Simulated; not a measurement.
Run report: C₂H₇NSi, molecular dynamics

The run: molecular dynamics of C₂H₇NSi. Method and program: RKS BLYP/def2-SVP.

The geometry comes from this level: PBE0-D4/def2-TZVP. Figures and captions count atoms from 1; the log counts them from 0 in places.

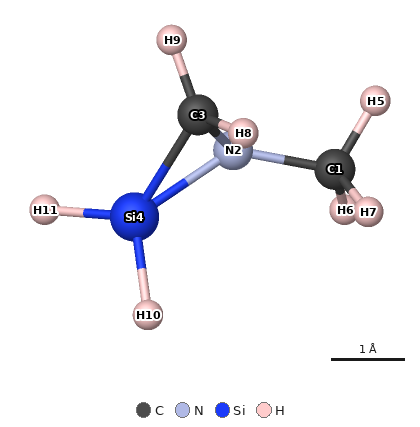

*The structure as given in the input (ball-and-stick view, seen at a tilt; atoms are numbered from 1 in the order of the input).*

Bond lengths as drawn: C–H 1.09 to 1.10 Å, C–N 1.44 to 1.48 Å, C–Si 1.83 Å, H–Si 1.48 Å and N–Si 1.71 Å.

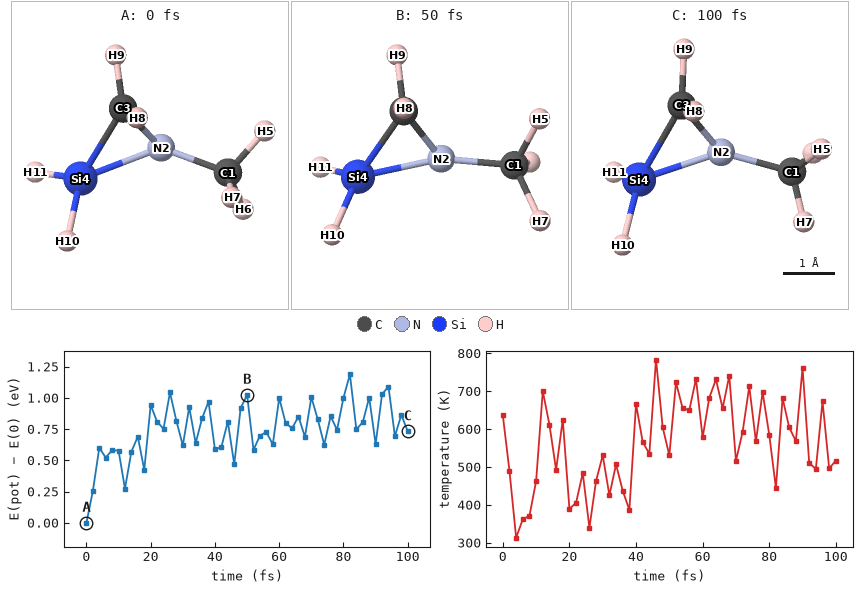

*Frames of the molecular dynamics (ball-and-stick, seen at a tilt) above the curves, on which the letters mark them.*

The trajectory kept here has 51 frames over 100 fs. The temperature starts at 636 K, ranges from 313 to 784 K and averages 619 K over the second half. The potential energy ends 0.732 eV above its first value. After an unweighted best fit of the last frame on the first, the root-mean-square displacement is 0.53 Å, and H7 has moved furthest (0.94 Å).

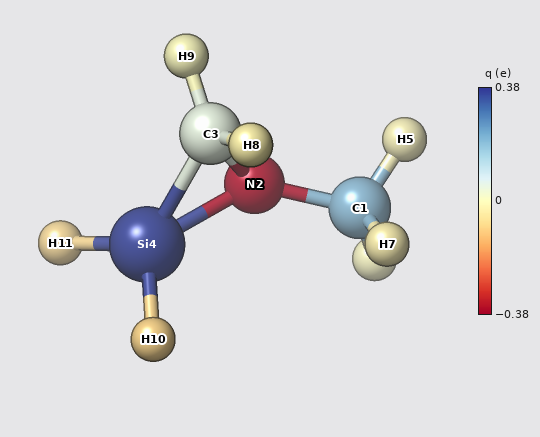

*Mulliken charges, as the colour of each atom (ball-and-stick view, seen at a tilt; atoms are numbered from 1 in the order of the input).*

By element: C +0.05 to +0.20, N −0.36, Si +0.36 and H −0.09 to 0.00 e.

The input that produced these results follows, with the program's output.

## The input
```yaml
crystal:
  periodic: [false, false, false]
  atoms:
    - {symbol: C, position_ang: [-0.277494, 1.219663, -0.840191]}
    - {symbol: N, position_ang: [-0.345906, -0.138011, -0.378352]}
    - {symbol: C, position_ang: [-0.513173, -0.437088, 1.057811]}
    - {symbol: Si, position_ang: [0.784475, -1.322363, 0.109847]}
    - {symbol: H, position_ang: [-1.268952, 1.684081, -0.807520]}
    - {symbol: H, position_ang: [0.066945, 1.239144, -1.876566]}
    - {symbol: H, position_ang: [0.403742, 1.844812, -0.242468]}
    - {symbol: H, position_ang: [-0.163034, 0.335303, 1.750177]}
    - {symbol: H, position_ang: [-1.473692, -0.861358, 1.344821]}
    - {symbol: H, position_ang: [2.194656, -0.946635, 0.378610]}
    - {symbol: H, position_ang: [0.657634, -2.674746, -0.475567]}
basis:
  gaussian: {orbitals: def2-SVP}
hamiltonian: {xc: {name: BLYP}}
md: {timestep: 2 fs, n_steps: 50, ensemble: nvt_langevin, temperature: 700, initial_velocities: maxwell_boltzmann, friction: 0.01, seed: 878}
```

Run as:
```bash
dft run in.yaml --threads 2 --pin off --events-out ev --progress --plain --max-ram 4352MiB
```

## What the program printed
```
Functional definition: BLYP
  name "BLYP"
  cite "Becke, Phys. Rev. A 38, 3098 (1988) doi:10.1103/PhysRevA.38.3098"
  cite "Lee, Yang & Parr, Phys. Rev. B 37, 785 (1988) doi:10.1103/PhysRevB.37.785"
  parameter beta = 0.0042
  parameter a = 0.04918
  parameter b = 0.132
  parameter c = 0.2533
  parameter d = 0.349
  exchange = b88_x(beta = beta)
  correlation = lyp_c(a = a, b = b, c = c, d = d)
1090 factors; their error is unknown
mean field evaluation 1: about -11534.1369 eV, gradient 7.1e1 eV
mean field evaluation 2: about -11449.1017 eV, gradient 1.8e2 eV
mean field evaluation 4: about -11546.2788 eV, gradient 2.0e1 eV
mean field evaluation 8: about -11547.0676 eV, gradient 3.2e-1 eV
mean field evaluation 16: about -11546.9965 eV, gradient 2.9e-3 eV
mean field -11546.99648751 eV, -424.3442940808 hartree, gradient 3.8e-5 eV, S^2 0.000000; 0 other end points of the search recorded, 0 dependent functions left out
the calculation of the forces begins
reference -11546.99680275 eV, -424.3443056654 hartree; 20, 20 occupied and 75, 75 virtual orbitals, 1090 factors
md step     0: t =     0.00 fs  T =   636.4 K  F+E_penalty+E_count = -11546.99648751 eV  E_kin = 0.904820 eV  (30 SCF iters)
these checks for a lower state are left out or cut short: starts, cluster_reference, orbital_swaps, neighbouring_geometries, increment
1090 factors; their error is unknown
mean field -11546.74304344 eV, -424.3349801827 hartree, gradient 8.9e-6 eV, S^2 0.000000; 0 other end points of the search recorded, 0 dependent functions left out
the calculation of the forces begins
reference -11546.74336179 eV, -424.3349918821 hartree; 20, 20 occupied and 75, 75 virtual orbitals, 1090 factors
md step     1: t =     2.00 fs  T =   489.4 K  F+E_penalty+E_count = -11546.74304344 eV  E_kin = 0.695816 eV  (30 SCF iters)
[... from here on the SCF iterations and repeated set-up lines of each step are left out, up to the last step ...]
md step     2: t =     4.00 fs  T =   313.4 K  F+E_penalty+E_count = -11546.39716839 eV  E_kin = 0.445626 eV  (29 SCF iters)
md step     3: t =     6.00 fs  T =   362.0 K  F+E_penalty+E_count = -11546.47375029 eV  E_kin = 0.514727 eV  (30 SCF iters)
md step     4: t =     8.00 fs  T =   371.1 K  F+E_penalty+E_count = -11546.41525574 eV  E_kin = 0.527711 eV  (29 SCF iters)
md step     5: t =    10.00 fs  T =   462.8 K  F+E_penalty+E_count = -11546.41818673 eV  E_kin = 0.658011 eV  (29 SCF iters)
md step     6: t =    12.00 fs  T =   700.0 K  F+E_penalty+E_count = -11546.72262261 eV  E_kin = 0.995261 eV  (29 SCF iters)
md step     7: t =    14.00 fs  T =   611.5 K  F+E_penalty+E_count = -11546.42644228 eV  E_kin = 0.869462 eV  (29 SCF iters)
md step     8: t =    16.00 fs  T =   492.4 K  F+E_penalty+E_count = -11546.30687805 eV  E_kin = 0.700124 eV  (32 SCF iters)
md step     9: t =    18.00 fs  T =   625.0 K  F+E_penalty+E_count = -11546.57285341 eV  E_kin = 0.888717 eV  (31 SCF iters)
md step    10: t =    20.00 fs  T =   389.3 K  F+E_penalty+E_count = -11546.05403097 eV  E_kin = 0.553565 eV  (31 SCF iters)
md step    11: t =    22.00 fs  T =   405.7 K  F+E_penalty+E_count = -11546.18753579 eV  E_kin = 0.576896 eV  (31 SCF iters)
md step    12: t =    24.00 fs  T =   484.1 K  F+E_penalty+E_count = -11546.24425292 eV  E_kin = 0.688253 eV  (31 SCF iters)
md step    13: t =    26.00 fs  T =   339.7 K  F+E_penalty+E_count = -11545.95290485 eV  E_kin = 0.482941 eV  (31 SCF iters)
md step    14: t =    28.00 fs  T =   463.3 K  F+E_penalty+E_count = -11546.18111119 eV  E_kin = 0.658762 eV  (31 SCF iters)
md step    15: t =    30.00 fs  T =   530.7 K  F+E_penalty+E_count = -11546.37697243 eV  E_kin = 0.754618 eV  (31 SCF iters)
md step    16: t =    32.00 fs  T =   425.2 K  F+E_penalty+E_count = -11546.07050587 eV  E_kin = 0.604560 eV  (30 SCF iters)
md step    17: t =    34.00 fs  T =   506.7 K  F+E_penalty+E_count = -11546.35863542 eV  E_kin = 0.720502 eV  (30 SCF iters)
md step    18: t =    36.00 fs  T =   437.3 K  F+E_penalty+E_count = -11546.15968809 eV  E_kin = 0.621747 eV  (30 SCF iters)
md step    19: t =    38.00 fs  T =   386.6 K  F+E_penalty+E_count = -11546.02716010 eV  E_kin = 0.549729 eV  (30 SCF iters)
md step    20: t =    40.00 fs  T =   666.1 K  F+E_penalty+E_count = -11546.40933065 eV  E_kin = 0.947057 eV  (31 SCF iters)
md step    21: t =    42.00 fs  T =   566.2 K  F+E_penalty+E_count = -11546.39055408 eV  E_kin = 0.805014 eV  (30 SCF iters)
md step    22: t =    44.00 fs  T =   534.7 K  F+E_penalty+E_count = -11546.18665215 eV  E_kin = 0.760223 eV  (30 SCF iters)
md step    23: t =    46.00 fs  T =   783.6 K  F+E_penalty+E_count = -11546.52726717 eV  E_kin = 1.114129 eV  (30 SCF iters)
md step    24: t =    48.00 fs  T =   604.7 K  F+E_penalty+E_count = -11546.07834701 eV  E_kin = 0.859733 eV  (30 SCF iters)
md step    25: t =    50.00 fs  T =   530.8 K  F+E_penalty+E_count = -11545.97222119 eV  E_kin = 0.754732 eV  (31 SCF iters)
md step    26: t =    52.00 fs  T =   723.0 K  F+E_penalty+E_count = -11546.41321122 eV  E_kin = 1.027991 eV  (29 SCF iters)
md step    27: t =    54.00 fs  T =   654.6 K  F+E_penalty+E_count = -11546.29850395 eV  E_kin = 0.930789 eV  (28 SCF iters)
md step    28: t =    56.00 fs  T =   650.0 K  F+E_penalty+E_count = -11546.26969292 eV  E_kin = 0.924252 eV  (29 SCF iters)
md step    29: t =    58.00 fs  T =   732.4 K  F+E_penalty+E_count = -11546.36934688 eV  E_kin = 1.041313 eV  (30 SCF iters)
md step    30: t =    60.00 fs  T =   577.9 K  F+E_penalty+E_count = -11545.99722238 eV  E_kin = 0.821711 eV  (29 SCF iters)
md step    31: t =    62.00 fs  T =   682.7 K  F+E_penalty+E_count = -11546.19826436 eV  E_kin = 0.970699 eV  (29 SCF iters)
md step    32: t =    64.00 fs  T =   731.2 K  F+E_penalty+E_count = -11546.23934668 eV  E_kin = 1.039606 eV  (29 SCF iters)
md step    33: t =    66.00 fs  T =   654.8 K  F+E_penalty+E_count = -11546.14593070 eV  E_kin = 0.931036 eV  (30 SCF iters)
md step    34: t =    68.00 fs  T =   740.8 K  F+E_penalty+E_count = -11546.30901257 eV  E_kin = 1.053369 eV  (29 SCF iters)
md step    35: t =    70.00 fs  T =   516.2 K  F+E_penalty+E_count = -11545.99109402 eV  E_kin = 0.734027 eV  (30 SCF iters)
md step    36: t =    72.00 fs  T =   592.2 K  F+E_penalty+E_count = -11546.16908639 eV  E_kin = 0.842026 eV  (29 SCF iters)
md step    37: t =    74.00 fs  T =   712.6 K  F+E_penalty+E_count = -11546.37142789 eV  E_kin = 1.013157 eV  (30 SCF iters)
md step    38: t =    76.00 fs  T =   567.3 K  F+E_penalty+E_count = -11546.14370463 eV  E_kin = 0.806625 eV  (29 SCF iters)
md step    39: t =    78.00 fs  T =   697.5 K  F+E_penalty+E_count = -11546.25291577 eV  E_kin = 0.991808 eV  (30 SCF iters)
md step    40: t =    80.00 fs  T =   585.1 K  F+E_penalty+E_count = -11545.99526489 eV  E_kin = 0.831916 eV  (29 SCF iters)
md step    41: t =    82.00 fs  T =   444.6 K  F+E_penalty+E_count = -11545.80841969 eV  E_kin = 0.632111 eV  (32 SCF iters)
md step    42: t =    84.00 fs  T =   681.5 K  F+E_penalty+E_count = -11546.24795737 eV  E_kin = 0.968967 eV  (31 SCF iters)
md step    43: t =    86.00 fs  T =   604.2 K  F+E_penalty+E_count = -11546.19205086 eV  E_kin = 0.859090 eV  (31 SCF iters)
md step    44: t =    88.00 fs  T =   568.3 K  F+E_penalty+E_count = -11545.99357656 eV  E_kin = 0.808053 eV  (31 SCF iters)
md step    45: t =    90.00 fs  T =   761.6 K  F+E_penalty+E_count = -11546.36633800 eV  E_kin = 1.082910 eV  (30 SCF iters)
md step    46: t =    92.00 fs  T =   510.7 K  F+E_penalty+E_count = -11545.96781001 eV  E_kin = 0.726111 eV  (31 SCF iters)
md step    47: t =    94.00 fs  T =   494.8 K  F+E_penalty+E_count = -11545.90606731 eV  E_kin = 0.703484 eV  (31 SCF iters)
md step    48: t =    96.00 fs  T =   673.0 K  F+E_penalty+E_count = -11546.30385305 eV  E_kin = 0.956896 eV  (30 SCF iters)
md step    49: t =    98.00 fs  T =   496.2 K  F+E_penalty+E_count = -11546.13166648 eV  E_kin = 0.705544 eV  (30 SCF iters)
these checks for a lower state are left out or cut short: starts, cluster_reference, orbital_swaps, neighbouring_geometries, increment
1090 factors; their error is unknown
mean field -11546.26485313 eV, -424.3174070131 hartree, gradient 1.8e-5 eV, S^2 0.000000; 0 other end points of the search recorded, 0 dependent functions left out
the calculation of the forces begins
reference -11546.26517490 eV, -424.3174188381 hartree; 20, 20 occupied and 75, 75 virtual orbitals, 1090 factors
1090 factors; their error is unknown
mean field evaluation 416: about -11426.5149 eV, gradient 1.8e2 eV
mean field -11546.26485313 eV, -424.3174070131 hartree, gradient 2.3e-5 eV, S^2 0.000000; 1 other end points of the search recorded, 0 dependent functions left out
the calculation of the forces begins
reference -11546.26517490 eV, -424.3174188381 hartree; 20, 20 occupied and 75, 75 virtual orbitals, 1090 factors
md step    50: t =   100.00 fs  T =   516.7 K  F+E_penalty+E_count = -11546.26485313 eV  E_kin = 0.734691 eV  (31 SCF iters)
Total energy: -11546.26517490 eV, -424.3174188381 hartree
Atom 0 at     0.043823     0.990382    -1.388906 Å, force    -2.594092     1.142693     3.579304 eV/Å
Atom 1 at     0.104798    -0.075383    -0.405439 Å, force    -0.066742    -0.135886    -1.130290 eV/Å
Atom 2 at    -0.025490    -0.138130     1.033414 Å, force     0.105647     0.676355     0.076474 eV/Å
Atom 3 at     0.895898    -1.507350     0.079249 Å, force    -0.135447     0.567485    -0.104976 eV/Å
Atom 4 at     0.014337     2.026644    -0.873841 Å, force    -0.379811    -0.989689    -0.358925 eV/Å
Atom 5 at    -0.851992     0.845825    -1.982645 Å, force    -0.793003     0.360764    -0.665280 eV/Å
Atom 6 at     0.839669     1.113957    -2.014773 Å, force     3.109072    -0.325122    -2.184612 eV/Å
Atom 7 at     0.562543     0.630529     1.495637 Å, force     1.493396     0.773193     0.982370 eV/Å
Atom 8 at    -0.970130    -0.002249     1.608749 Å, force    -0.709408    -0.964549    -0.560421 eV/Å
Atom 9 at     2.395330    -1.534986    -0.049690 Å, force    -0.049624    -0.222861     0.281222 eV/Å
Atom 10 at     0.175689    -2.671326    -0.434433 Å, force     0.020011    -0.882383     0.085134 eV/Å
Dipole moment:     0.126779     0.018135    -0.058043 e Å
```

## Trajectory as extended XYZ (Å, eV, eV/Å), 9 of the 51 frames kept, from step=0 to step=50
```
11
Properties=species:S:1:pos:R:3:forces:R:3 step=0 time_fs=0.0 energy=-11546.99649 temperature=636.4
C    -0.2775    1.2197   -0.8402   -0.0335  -0.0896  -0.0703
N    -0.3459   -0.1380   -0.3784   -0.5477   0.2118  -0.3649
C    -0.5132   -0.4371    1.0578   -0.2091   0.0466   0.1306
Si    0.7845   -1.3224    0.1098    0.8849  -0.9069  -0.0969
H    -1.2690    1.6841   -0.8075   -0.4990   0.3066  -0.0043
H     0.0669    1.2391   -1.8766    0.1741   0.0723  -0.5508
H     0.4037    1.8448   -0.2425    0.3476   0.4043   0.2856
H    -0.1630    0.3353    1.7502    0.1724   0.4175   0.4377
H    -1.4737   -0.8614    1.3448   -0.5508  -0.2627   0.2465
H     2.1947   -0.9466    0.3786    0.2616   0.0494   0.0784
H     0.6576   -2.6747   -0.4756   -0.0006  -0.2493  -0.0916
11
Properties=species:S:1:pos:R:3:forces:R:3 step=6 time_fs=12.0 energy=-11546.72262 temperature=700.0
C    -0.3569    1.2123   -0.8226   -0.4581   2.0861  -2.4594
N    -0.2316   -0.1191   -0.4144   -0.7665   0.0646  -0.6117
C    -0.5146   -0.4054    0.9928    0.5756   0.2892   0.5528
Si    0.7718   -1.3606    0.1085    1.5083  -1.2086   0.4070
H    -1.3668    1.5969   -0.5560   -0.1027  -0.0476   0.0618
H    -0.3283    1.3805   -1.9882    0.2863  -0.4421   1.5683
H     0.3479    1.9514   -0.3566    0.1978  -0.1789  -0.0357
H    -0.1206    0.3841    1.6582    0.0219   0.0848   0.4776
H    -1.5199   -0.6884    1.2308   -1.1898  -0.4749   0.3301
H     2.1717   -1.1589    0.5851    0.1895   0.1959  -0.0118
H     0.7024   -2.7046   -0.4837   -0.2623  -0.3685  -0.2788
11
Properties=species:S:1:pos:R:3:forces:R:3 step=12 time_fs=24.0 energy=-11546.24425 temperature=484.1
C    -0.4369    1.3238   -0.8947    1.6631  -1.0277  -1.6864
N    -0.1791   -0.1027   -0.4535   -0.4934   1.0104   1.6555
C    -0.5235   -0.3122    1.0188    1.0580  -2.1775  -1.2022
Si    0.8339   -1.4574    0.1157   -1.6356   1.1692   0.3729
H    -1.3393    1.6131   -0.3292   -0.1516   0.3209  -0.3347
H    -0.6088    1.3683   -2.0951    0.3691   0.1050   2.4217
H     0.4495    1.9887   -0.5674   -1.0053  -0.3129  -0.5992
H    -0.0451    0.1901    1.8992   -0.0958   0.5964  -0.5969
H    -1.5713   -0.6202    1.1840   -0.0075  -0.0992   0.1605
H     2.1787   -1.2048    0.7588    0.0317  -0.2259  -0.3625
H     0.5799   -2.8360   -0.5065    0.2674   0.6412   0.1714
11
Properties=species:S:1:pos:R:3:forces:R:3 step=19 time_fs=38.0 energy=-11546.02716 temperature=386.6
C    -0.4373    1.2906   -0.9681    0.6716   2.4435  -0.9656
N    -0.1154    0.0009   -0.3957    0.1538  -1.4953  -0.9036
C    -0.4253   -0.3466    0.9720   -1.1538   1.3632   1.1296
Si    0.8252   -1.4746    0.1576   -0.9330   0.9906  -1.8029
H    -1.2893    1.8154   -0.3454    1.2420  -0.8617  -0.8344
H    -0.8272    1.3432   -2.1233    0.8528  -0.5741   2.2267
H     0.5260    2.0971   -0.9459   -2.0066  -1.6119  -0.0292
H    -0.0452    0.5322    1.5977   -0.3161  -1.0535   0.6146
H    -1.5324   -0.6026    1.2448    1.2918   0.0881  -0.2715
H     2.2609   -1.4650    0.4975    0.3856   0.2504   0.2627
H     0.6058   -2.7312   -0.7071   -0.1883   0.4607   0.5737
11
Properties=species:S:1:pos:R:3:forces:R:3 step=25 time_fs=50.0 energy=-11545.97222 temperature=530.8
C    -0.3147    1.2411   -1.0267    0.1496   1.2873  -1.7824
N    -0.0406   -0.0478   -0.4144   -0.6980   2.4464   1.1092
C    -0.3522   -0.2911    1.0017   -1.9908   0.0557   3.1551
Si    0.7672   -1.4060    0.1598    0.8041  -2.6108  -1.1737
H    -1.0734    1.8997   -0.3823    1.4881  -1.2317  -1.0787
H    -0.8494    0.9101   -1.9867    0.3624   1.1687   0.4811
H     0.6629    1.9876   -1.4009   -2.1771  -1.8933   1.1826
H     0.0133    0.3347    1.9417   -0.1803  -0.4138  -1.7787
H    -1.4234   -0.6726    1.2888    1.1649   0.6247  -0.6401
H     2.1973   -1.3585    0.4410    0.7676  -0.0487   0.1452
H     0.3432   -2.7590   -0.4726    0.3096   0.6155   0.3805
11
Properties=species:S:1:pos:R:3:forces:R:3 step=31 time_fs=62.0 energy=-11546.19826 temperature=682.7
C    -0.2287    1.1564   -1.1980    2.7779   2.2141   2.2036
N     0.0279   -0.0117   -0.3573   -0.8026   0.3678  -0.6855
C    -0.3306   -0.2681    1.1116    1.1424   1.4464  -0.7711
Si    0.7955   -1.4296    0.1133   -0.0447  -0.9565   0.9925
H    -0.7273    1.8537   -0.4537    0.1818  -0.0290  -0.8110
H    -0.8609    1.1622   -2.0953   -0.1120  -0.7926  -0.4154
H     0.8613    1.7539   -1.4453   -2.5177  -1.3466   0.1826
H     0.2048    0.4862    1.8235   -1.0686  -0.9654  -0.6599
H    -1.4234   -0.4376    1.2232    0.2209  -0.0120   0.5437
H     2.2954   -1.3633    0.4094   -0.4481  -0.3479  -0.2381
H     0.1242   -2.8084   -0.0365    0.6706   0.4217  -0.3414
11
Properties=species:S:1:pos:R:3:forces:R:3 step=38 time_fs=76.0 energy=-11546.14371 temperature=567.3
C    -0.0856    1.1163   -1.2146    1.9031  -0.7628   1.3253
N     0.0362   -0.0297   -0.3401    0.6576  -0.2456  -0.5145
C    -0.2221   -0.1629    1.0547    1.3704  -1.6456  -0.8597
Si    0.8555   -1.5017    0.0994   -0.4232  -0.0300   0.6032
H    -0.4929    2.0257   -0.8476   -0.9374   1.0236   1.2573
H    -0.6236    0.7898   -2.0039   -2.6855  -0.8288  -3.4140
H     0.8362    1.4153   -1.6816    1.5192   0.2767  -0.1987
H     0.1620    0.5368    1.7333    1.4561   1.6020   1.4405
H    -1.2007   -0.3862    1.3605   -2.3493  -0.7508   0.4642
H     2.3778   -1.6940    0.1110   -0.4688   0.4960   0.1011
H     0.3177   -2.9461   -0.0988   -0.0424   0.8653  -0.2047
11
Properties=species:S:1:pos:R:3:forces:R:3 step=44 time_fs=88.0 energy=-11545.99358 temperature=568.3
C    -0.0262    1.0452   -1.3418   -0.7953  -0.0053   4.3029
N     0.0655   -0.0265   -0.3912    0.5012  -1.7262   1.1564
C    -0.1270   -0.0786    1.0544    0.2241  -2.4607  -2.7007
Si    0.8866   -1.5386    0.1042   -0.9306   3.0267  -0.2127
H    -0.3679    1.9210   -0.7886    0.1817   0.8825   0.1308
H    -0.7299    0.9051   -2.0589   -2.8102  -0.8732  -2.9220
H     0.8784    1.1704   -1.7742    3.6339   1.0873  -1.8960
H     0.5002    0.3844    1.7558    1.1430   1.5711   1.4154
H    -1.0944   -0.4286    1.3702   -1.0341   0.0259   0.7562
H     2.3599   -1.4869   -0.0834    0.2734  -0.2110   0.2507
H     0.2085   -2.6651   -0.4573   -0.3872  -1.3170  -0.2811
11
Properties=species:S:1:pos:R:3:forces:R:3 step=50 time_fs=100.0 energy=-11546.26485 temperature=516.7
C     0.0438    0.9904   -1.3889   -2.5941   1.1427   3.5793
N     0.1048   -0.0754   -0.4054   -0.0667  -0.1359  -1.1303
C    -0.0255   -0.1381    1.0334    0.1056   0.6764   0.0765
Si    0.8959   -1.5073    0.0792   -0.1354   0.5675  -0.1050
H     0.0143    2.0266   -0.8738   -0.3798  -0.9897  -0.3589
H    -0.8520    0.8458   -1.9826   -0.7930   0.3608  -0.6653
H     0.8397    1.1140   -2.0148    3.1091  -0.3251  -2.1846
H     0.5625    0.6305    1.4956    1.4934   0.7732   0.9824
H    -0.9701   -0.0022    1.6087   -0.7094  -0.9645  -0.5604
H     2.3953   -1.5350   -0.0497   -0.0496  -0.2229   0.2812
H     0.1757   -2.6713   -0.4344    0.0200  -0.8824   0.0851
```

## Results in brief

```csv
quantity,value
outcome,finished
mean temperature over the second half,619 K
trajectory,"50 steps, 100 fs"
ensemble,nvt_langevin
temperature in the input,700 K
time step,2 fs
potential energy (last step),−11546.2652 eV
SCF solution under orbital rotations (last step),stable
largest force (length of the vector) (last step),4.566 eV/Å
dipole moment (last step),0.68 D
hardware,"2 threads of Intel Xeon @ 2.80GHz, 23 GiB of memory available, shared host"
wall time,65 s (CPU time 2.1 min)
peak memory,0.14 GiB
```

## Notes

So short a trajectory is not equilibrated. The logged temperature at the start can lie below the typed one, since it is counted over all degrees of freedom.
